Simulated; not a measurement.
## Geometry relaxation, with input and output: B$_{4}$P$_{4}$F (part 1 of 3)

System: B$_{4}$P$_{4}$F (slab, 9 atoms in the cell).
Method: DFT r2SCAN, scalar-relativistic, plane waves, PAW, spin-polarised.

The structure derives from an entry of the Crystallography Open Database. The input holds or restrains some coordinates. Forces given for the steps count only the free coordinates. It belongs to a series of runs on one base structure; here: F put at a hollow P-B site. Figures and captions count atoms from 1; the log counts them from 0 in places.

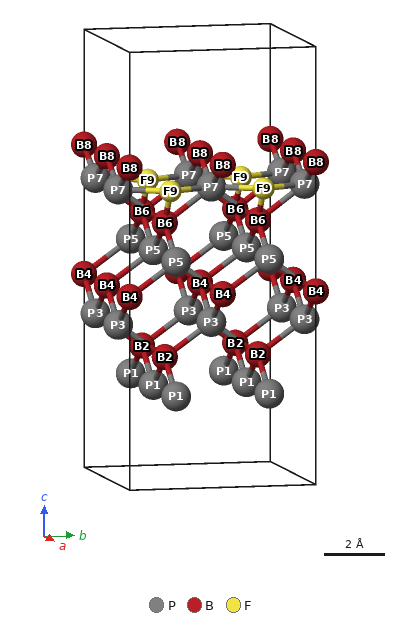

*The input geometry (ball-and-stick view of the 2 × 2 repeat of the cell, with the vacuum cut short, seen slightly off an axis; atoms are numbered from 1 in the order of the input). An atom can appear more than once, as a periodic image.*

### Summary

```csv
quantity,value
outcome,converged under the restraints of the input
electrons treated,39
free energy,−4473.0753 eV
"work function, top face",4.59 eV
"work function, bottom face",6.51 eV
Fermi energy,−0.139 eV
gap on the k-point mesh,none (metallic)
net moment of the cell,0.41 μB
integrated absolute moment,0.48 μB
final volume,277.20 Å³
work function (upper face),4.59 eV
"largest force (length of the vector) at the end, held atoms and coordinates included",0.126 eV/Å
hardware,"2 threads of Intel Xeon (Granite Rapids), 192 GiB of memory available, shared host"
wall time,7.4 min (CPU time 15 min)
peak memory,1.3 GiB
```

The electronic state found may not be the lowest one. The program warns: the exchange-correlation potential is rough where the density is thin.

### Input
```yaml
crystal:
  lattice:
    - [3.2078136916, 0.0, 0.0]
    - [0.0, 3.2078136916, 0.0]
    - [0.0, 0.0, 26.9389338494]
  atoms:
    - { symbol: P, position: [0.0, 0.5, 0.3155284484] }
    - { symbol: B, position: [0.5, 0.5, 0.3576286078] }
    - { symbol: P, position: [0.5, 0.0, 0.3997287671] }
    - { symbol: B, position: [0.0, 0.0, 0.4418289264] }
    - { symbol: P, position: [0.0, 0.5, 0.4839997837] }
    - { symbol: B, position: [0.5, 0.5, 0.5254634705] }
    - { symbol: P, position: [0.5, 0.0, 0.5691114452] }
    - { symbol: B, position: [0.0, 0.0, 0.6036603452] }
    - { symbol: F, position: [0.75, 0.5, 0.5687666109], spin: 1.0 }
basis:
  ecutwfc: 500
kpoints:
  mp_grid: { grid: [8, 8, 1] }
hamiltonian:
  xc: r2scan
scf:
  occupations: { method: gaussian, width: 0.05 }
output:
  forces: true
  eigenvalues: true
  populations: true
  write_density: true
  write_potential: true
  elf: true
  volumetric_format: npy
magnetization:
  spin_polarized: true
relax:
  adjacent_minimum: "off"
  f_tol: 0.03
  max_steps: 70
  constraints: [{ sites: [0, 1, 2, 3] }]
efield:
  axis: 3
  dipole_correction: true
  ramp_width: 0.04
```

Command:
```bash
dft run input.yaml --threads 2 --pin off --max-ram 5120MiB --backend cpu --events-out ev --progress --plain --runs-dir out
```

### The program's output
```
Engine: dft, x86_64-unknown-linux-gnu
Pseudopotentials: kind: paw
Pseudopotential: P, paw, valence charge 5, recommended cutoff 500 eV (meta_gga), P.paw
Pseudopotential: B, paw, valence charge 3, recommended cutoff 500 eV (meta_gga), B.paw
Pseudopotential: F, paw, valence charge 7, recommended cutoff 500 eV (meta_gga), F.paw
Functional definition: r2SCAN
  parameter k0 = 0.174
  parameter k1 = 0.065
  parameter a1 = 4.9479
  exchange = r2scan_x(k0 = k0, k1 = k1, a1 = a1)
  correlation = r2scan_c
Crystal: 9 atoms, lattice volume = 277.203 Å³
Basis set: ecut = 500 eV, 7007 PW (Γ), exchange–correlation on 96×96×800 points (64 copies of the dense FFT grid, shifted against one another)
Bands: 29, of which v1, the nominal top of the filled ones, is band 20 counted from 1 (19 counted from 0)
Symmetry: 2 space group operations
k-points: 25 of 64 (time reversal used)
Non-local potential: P, projectors of the file, l = 0: 2, l = 1: 2, l = 2: 2
Non-local potential: B, projectors of the file, l = 0: 2, l = 1: 2, l = 2: 1
Non-local potential: F, projectors of the file, l = 0: 2, l = 1: 2, l = 2: 1
PAW form: soft (Blöchl's): semilocal exchange-correlation on the pseudo side does not see the compensation charge
PAW frozen core: P, regenerated for the run's functional (the file was generated under x = pbe(κ = 0.804, μ = 0.2195149727645171), c = pbe(β = 0.06672455060314922))
PAW frozen core: B, regenerated for the run's functional (the file was generated under x = pbe(κ = 0.804, μ = 0.2195149727645171), c = pbe(β = 0.06672455060314922))
PAW frozen core: F, regenerated for the run's functional (the file was generated under x = pbe(κ = 0.804, μ = 0.2195149727645171), c = pbe(β = 0.06672455060314922))
PAW one-centre angular grid: P, 302 points (default); XC on 160 Gauss nodes
PAW one-centre angular grid: B, 302 points (default); XC on 160 Gauss nodes
PAW one-centre angular grid: F, 302 points (default); XC on 160 Gauss nodes
Initial density: superposition of atomic densities (neutral atoms: chi_scale 0, normalization atom)
Starting moments: Σ|m| = 1 μB on 1 of 9 sites
Initial wavefunctions: pseudopotential atomic-orbital guess
Functional: x = r2scan, c = r2scan; τ floored in thin density (d = 2e-4 eV/Å³)
SCF iter   1: F=—  HF=-4464.800329 eV  |F-HF|=—  |Δ(HF+E_count)|=         —  Δρ=3.40e-2 (↑2.81e-2 ↓3.40e-2)  dr2=1.29e1  dr2_τ=2.60e-1  dr2_m=8.32e-1  M=0.192 μB ∫|m|=0.308 μB  β_m=0.30  ethr=3.10e-3  p=-0.000 e·Å  D=-3.11e-7 V/Å  ΔV_dip=0.00 eV  dr2_dipole=2.13e0  V_vac-E_F(+/−)=6.81/6.81 eV  ⟨swp⟩=9.5  Hψ=9967  notcnv=0  defer=20
efield: sawtooth ramp at fractional position 0.9396 (placed from the atoms, in the widest stretch of the axis that holds none; the zero of the levels goes with the place), width 0.0400; the density the first Hamiltonian is built on has a dipole p = -0.000 e·Å; the dipole correction subtracts the counter field D = -3.11e-7 V/Å, which shifts the + side's vacuum level by +0.00 eV against the − side's; the planar-averaged density in the ramp window peaks in size at 9.5e-7 e/Å³
preconditioner: auto → LDOS  [metal: Δε(μ)=0.053 eV  Ē_g=11.599 eV  σ=0.050 eV  W_gap=0.47  n_scr=20 (ndim 8)  ℏωp=13.6 eV  f_vac=0.574  D(μ)=2.46/eV (n_scr^D=10)]
spin=Collinear: LDOS preconditioning applied to the charge; magnetization (m = ρ↑ − ρ↓) channel mixes plain (no charge-response kernel on spin).
SCF iter   2: F=—  HF=-4463.802052 eV  |F-HF|=—  |Δ(HF+E_count)|=   9.98e-1  Δρ=2.35e-2 (↑1.85e-2 ↓2.35e-2)  dr2=4.35e0  dr2_τ=1.99e-2  dr2_m=4.81e-1  M=0.181 μB ∫|m|=0.282 μB  β_m=0.30  ethr=3.10e-3  p=0.009 e·Å  D=5.56e-3 V/Å  ΔV_dip=-0.15 eV  dr2_dipole=7.68e-1  V_vac-E_F(+/−)=6.52/6.67 eV  ⟨swp⟩=2.9  Hψ=2942  notcnv=0  defer=167  κ⁻¹=1.0e0(r=1)
SCF iter   3: F=—  HF=-4463.484710 eV  |F-HF|=—  |Δ(HF+E_count)|=   3.17e-1  Δρ=1.27e-2 (↑9.76e-3 ↓1.27e-2)  dr2=8.60e-1  dr2_τ=9.56e-3  dr2_m=2.60e-1  M=0.321 μB ∫|m|=0.356 μB  β_m=0.30  ethr=3.10e-3  p=0.044 e·Å  D=2.86e-2 V/Å  ΔV_dip=-0.77 eV  dr2_dipole=2.32e-1  V_vac-E_F(+/−)=5.91/6.68 eV  ⟨swp⟩=3.3  Hψ=2691  notcnv=0  defer=165  κ⁻¹=2.6e-2(r=2)
SCF iter   4: F=—  HF=-4463.564943 eV  |F-HF|=—  |Δ(HF+E_count)|=   8.02e-2  Δρ=1.04e-2 (↑7.73e-3 ↓1.04e-2)  dr2=3.94e-1  dr2_τ=4.43e-3  dr2_m=1.48e-1  M=0.288 μB ∫|m|=0.321 μB  β_m=0.30  ethr=2.20e-3  p=0.034 e·Å  D=2.19e-2 V/Å  ΔV_dip=-0.59 eV  dr2_dipole=3.15e-2  V_vac-E_F(+/−)=5.99/6.58 eV  ⟨swp⟩=1.6  Hψ=1860  notcnv=0  defer=150  κ⁻¹=1.5e-3(r=3)
SCF iter   5: F=—  HF=-4463.586962 eV  |F-HF|=—  |Δ(HF+E_count)|=   2.20e-2  Δρ=6.29e-3 (↑6.29e-3 ↓6.15e-3)  dr2=1.32e-1  dr2_τ=2.47e-3  dr2_m=9.21e-2  M=0.238 μB ∫|m|=0.275 μB  β_m=0.30  ethr=1.01e-3  p=0.028 e·Å  D=1.82e-2 V/Å  ΔV_dip=-0.49 eV  dr2_dipole=5.93e-2  V_vac-E_F(+/−)=5.92/6.41 eV  ⟨swp⟩=3.1  Hψ=2473  notcnv=0  defer=160  κ⁻¹=1.3e-4(r=4)
SCF iter   6: F=—  HF=-4463.603063 eV  |F-HF|=—  |Δ(HF+E_count)|=   1.61e-2  Δρ=4.61e-3 (↑4.52e-3 ↓4.61e-3)  dr2=1.13e-2  dr2_τ=1.26e-3  dr2_m=5.15e-2  M=0.250 μB ∫|m|=0.276 μB  β_m=0.30  ethr=3.37e-4  p=0.043 e·Å  D=2.79e-2 V/Å  ΔV_dip=-0.75 eV  dr2_dipole=3.97e-5  V_vac-E_F(+/−)=5.81/6.56 eV  ⟨swp⟩=2.3  Hψ=1903  notcnv=0  defer=168  κ⁻¹=5.6e-5(r=5)
SCF iter   7: F=—  HF=-4463.615958 eV  |F-HF|=—  |Δ(HF+E_count)|=   1.29e-2  Δρ=3.47e-3 (↑3.46e-3 ↓3.47e-3)  dr2=1.57e-2  dr2_τ=7.26e-4  dr2_m=2.99e-2  M=0.254 μB ∫|m|=0.274 μB  β_m=1.20  ethr=2.89e-5  p=0.048 e·Å  D=3.13e-2 V/Å  ΔV_dip=-0.84 eV  dr2_dipole=5.49e-3  V_vac-E_F(+/−)=5.73/6.57 eV  ⟨swp⟩=2.2  Hψ=2547  notcnv=0  defer=166
Mixer restart at iter 7: flushing history
spin-set hold released at iteration 7 (site moments contracting): the magnetisation degrees of freedom join the quasi-Newton model from the next iteration; the mixer history was flushed
SCF iter   8: F=—  HF=-4463.621440 eV  |F-HF|=—  |Δ(HF+E_count)|=   5.48e-3  Δρ=5.88e-4 (↑5.88e-4 ↓4.25e-4)  dr2=9.21e-3  dr2_τ=5.39e-5  dr2_m=2.62e-4  M=0.275 μB ∫|m|=0.287 μB  β_m=1.20  ethr=2.89e-5  p=0.048 e·Å  D=3.13e-2 V/Å  ΔV_dip=-0.84 eV  dr2_dipole=3.14e-3  V_vac-E_F(+/−)=5.72/6.56 eV  ⟨swp⟩=2.1  Hψ=2322  notcnv=0  defer=163  κ⁻¹=1.0e0(r=1)
SCF iter   9: F=—  HF=-4463.626743 eV  |F-HF|=—  |Δ(HF+E_count)|=   5.30e-3  Δρ=5.70e-4 (↑5.70e-4 ↓4.53e-4)  dr2=8.42e-3  dr2_τ=1.66e-5  dr2_m=4.06e-4  M=0.312 μB ∫|m|=0.321 μB  β_m=1.20  ethr=2.36e-5  p=0.048 e·Å  D=3.14e-2 V/Å  ΔV_dip=-0.85 eV  dr2_dipole=2.97e-3  V_vac-E_F(+/−)=5.71/6.55 eV  ⟨swp⟩=2.0  Hψ=1835  notcnv=0  defer=163  κ⁻¹=9.1e-3(r=2)
SCF iter  10: F=—  HF=-4463.642710 eV  |F-HF|=—  |Δ(HF+E_count)|=   1.60e-2  Δρ=1.63e-3 (↑1.63e-3 ↓8.93e-4)  dr2=6.26e-2  dr2_τ=1.45e-4  dr2_m=3.54e-3  M=0.518 μB ∫|m|=0.524 μB  β_m=1.20  ethr=2.16e-5  p=0.049 e·Å  D=3.17e-2 V/Å  ΔV_dip=-0.85 eV  dr2_dipole=2.67e-2  V_vac-E_F(+/−)=5.69/6.54 eV  ⟨swp⟩=2.5  Hψ=2603  notcnv=0  defer=166  κ⁻¹=2.9e-1(r=2)
SCF iter  11: F=—  HF=-4463.685549 eV  |F-HF|=—  |Δ(HF+E_count)|=   4.28e-2  Δρ=2.58e-3 (↑2.58e-3 ↓2.24e-3)  dr2=8.26e-2  dr2_τ=1.34e-3  dr2_m=1.26e-2  M=0.750 μB ∫|m|=0.780 μB  β_m=0.91  ethr=2.16e-5  p=0.050 e·Å  D=3.25e-2 V/Å  ΔV_dip=-0.88 eV  dr2_dipole=2.76e-2  V_vac-E_F(+/−)=5.64/6.52 eV  ⟨swp⟩=3.2  Hψ=3302  notcnv=0  defer=172
Mixer restart at iter 11: flushing history
SCF iter  12: F=—  HF=-4463.746379 eV  |F-HF|=—  |Δ(HF+E_count)|=   6.08e-2  Δρ=2.53e-3 (↑2.53e-3 ↓2.29e-3)  dr2=7.19e-2  dr2_τ=3.65e-4  dr2_m=1.19e-2  M=0.865 μB ∫|m|=0.915 μB  β_m=1.20  ethr=2.16e-5  p=0.049 e·Å  D=3.21e-2 V/Å  ΔV_dip=-0.86 eV  dr2_dipole=1.69e-2  V_vac-E_F(+/−)=5.65/6.52 eV  ⟨swp⟩=2.9  Hψ=2814  notcnv=0  defer=181  κ⁻¹=1.0e0(r=1)
SCF iter  13: F=—  HF=-4463.812796 eV  |F-HF|=—  |Δ(HF+E_count)|=   6.64e-2  Δρ=1.40e-3 (↑1.09e-3 ↓1.40e-3)  dr2=3.89e-2  dr2_τ=1.18e-4  dr2_m=1.41e-3  M=0.923 μB ∫|m|=1.047 μB  β_m=1.20  ethr=2.16e-5  p=0.051 e·Å  D=3.31e-2 V/Å  ΔV_dip=-0.89 eV  dr2_dipole=1.19e-3  V_vac-E_F(+/−)=5.57/6.46 eV  ⟨swp⟩=4.0  Hψ=3943  notcnv=0  defer=178  κ⁻¹=3.9e-2(r=2)
SCF iter  14: F=—  HF=-4463.782469 eV  |F-HF|=—  |Δ(HF+E_count)|=   3.03e-2  Δρ=1.83e-3 (↑1.83e-3 ↓1.60e-3)  dr2=3.40e-2  dr2_τ=2.42e-4  dr2_m=6.13e-3  M=0.895 μB ∫|m|=0.968 μB  β_m=1.20  ethr=2.16e-5  p=0.058 e·Å  D=3.78e-2 V/Å  ΔV_dip=-1.02 eV  dr2_dipole=8.76e-3  V_vac-E_F(+/−)=5.47/6.49 eV  ⟨swp⟩=3.5  Hψ=3506  notcnv=0  defer=182  κ⁻¹=1.5e-2(r=3)
SCF iter  15: F=—  HF=-4463.815025 eV  |F-HF|=—  |Δ(HF+E_count)|=   3.26e-2  Δρ=2.89e-4 (↑2.89e-4 ↓2.80e-4)  dr2=6.81e-4  dr2_τ=9.45e-6  dr2_m=6.45e-5  M=0.907 μB ∫|m|=1.044 μB  β_m=1.20  ethr=2.16e-5  p=0.072 e·Å  D=4.70e-2 V/Å  ΔV_dip=-1.27 eV  dr2_dipole=4.20e-7  V_vac-E_F(+/−)=5.17/6.44 eV  ⟨swp⟩=3.3  Hψ=3344  notcnv=0  defer=181  κ⁻¹=1.6e-3(r=4)
SCF iter  16: F=—  HF=-4463.815536 eV  |F-HF|=—  |Δ(HF+E_count)|=   5.11e-4  Δρ=1.97e-4 (↑1.88e-4 ↓1.97e-4)  dr2=5.52e-4  dr2_τ=3.82e-6  dr2_m=8.58e-6  M=0.900 μB ∫|m|=1.037 μB  β_m=1.20  ethr=1.75e-6  p=0.072 e·Å  D=4.69e-2 V/Å  ΔV_dip=-1.26 eV  dr2_dipole=6.44e-5  V_vac-E_F(+/−)=5.17/6.44 eV  ⟨swp⟩=2.0  Hψ=2482  notcnv=0  defer=182  κ⁻¹=4.8e-4(r=5)
SCF iter  17: F=—  HF=-4463.815541 eV  |F-HF|=—  |Δ(HF+E_count)|=   5.77e-6  Δρ=1.71e-4 (↑1.71e-4 ↓1.56e-4)  dr2=1.72e-4  dr2_τ=3.02e-6  dr2_m=5.05e-5  M=0.892 μB ∫|m|=1.042 μB  β_m=1.20  ethr=1.41e-6  p=0.073 e·Å  D=4.76e-2 V/Å  ΔV_dip=-1.28 eV  dr2_dipole=3.80e-5  V_vac-E_F(+/−)=5.15/6.44 eV  ⟨swp⟩=2.1  Hψ=2291  notcnv=0  defer=182  κ⁻¹=1.8e-4(r=6)
SCF iter  18: F=—  HF=-4463.815869 eV  |F-HF|=—  |Δ(HF+E_count)|=   3.28e-4  Δρ=6.46e-5 (↑6.46e-5 ↓6.15e-5)  dr2=4.91e-5  dr2_τ=5.11e-7  dr2_m=2.68e-6  M=0.893 μB ∫|m|=1.035 μB  β_m=1.20  ethr=4.40e-7  p=0.072 e·Å  D=4.71e-2 V/Å  ΔV_dip=-1.27 eV  dr2_dipole=5.07e-6  V_vac-E_F(+/−)=5.17/6.44 eV  ⟨swp⟩=3.0  Hψ=2495  notcnv=0  defer=182  κ⁻¹=7.9e-5(r=7)
SCF iter  19: F=—  HF=-4463.815891 eV  |F-HF|=—  |Δ(HF+E_count)|=   2.17e-5  Δρ=3.34e-5 (↑3.34e-5 ↓3.05e-5)  dr2=1.49e-5  dr2_τ=1.26e-7  dr2_m=4.93e-7  M=0.895 μB ∫|m|=1.038 μB  β_m=1.20  ethr=5.77e-8  p=0.073 e·Å  D=4.74e-2 V/Å  ΔV_dip=-1.28 eV  dr2_dipole=5.05e-7  V_vac-E_F(+/−)=5.16/6.44 eV  ⟨swp⟩=22.7  Hψ=18306  notcnv=0  κ⁻¹=2.0e-5(r=8)
SCF iter  20: F=—  HF=-4463.815907 eV  |F-HF|=—  |Δ(HF+E_count)|=   1.68e-5  Δρ=1.66e-5 (↑1.62e-5 ↓1.66e-5)  dr2=1.86e-6  dr2_τ=2.10e-8  dr2_m=2.24e-7  M=0.898 μB ∫|m|=1.037 μB  β_m=1.20  ethr=3.82e-8  p=0.072 e·Å  D=4.72e-2 V/Å  ΔV_dip=-1.27 eV  dr2_dipole=1.75e-7  V_vac-E_F(+/−)=5.17/6.44 eV  ⟨swp⟩=17.5  Hψ=14808  notcnv=0  κ⁻¹=2.8e-6(r=8)
SCF iter  21: F=-4463.815910 eV  HF=-4463.815909 eV  |F-HF|=9.66e-8  |Δ(HF+E_count)|=   2.04e-6  Δρ=8.17e-6 (↑8.02e-6 ↓8.17e-6)  dr2=8.90e-7  dr2_τ=5.36e-9  dr2_m=5.35e-8  M=0.898 μB ∫|m|=1.037 μB  ethr=4.78e-9  p=0.072 e·Å  D=4.72e-2 V/Å  ΔV_dip=-1.27 eV  dr2_dipole=1.20e-7  V_vac-E_F(+/−)=5.17/6.44 eV  ⟨swp⟩=15.5  Hψ=13560  notcnv=0
at 1 of the mixer's solves, the last at iteration 10, it left a direction of its history that read negative out of its fit and stepped the other way along it
SCF 1 converged in 21 iterations: F = -4463.815910 eV  dr2 = 8.90e-7
  greatest PAW one-centre occupation: 0.958 electrons in one spin orbital (limit 2), on the F atom at site 8 (counted from 0), in its partial waves of l = 0
relax step   1: F+E_penalty+E_count = -4463.81590951 eV  Δ(F+E_penalty+E_count) = +0.000e0 eV  max|allowed force component| = 5.074e0 eV/Å  Δτ_max = 0.0000 Å  (21 SCF iters, dr2 threshold 2.25e-5 eV, accepted)
Initial density: handed on by an earlier stage of this run
Starting moments: Σ|m| = 1 μB on 1 of 9 sites; this step starts from the density that it was given
Initial wavefunctions: those handed on with the density
iter 1 solved again at ethr=8.95e-4 eV; its pass at ethr=3.10e-3 eV (dr2=3.49e-1 eV) is discarded
```
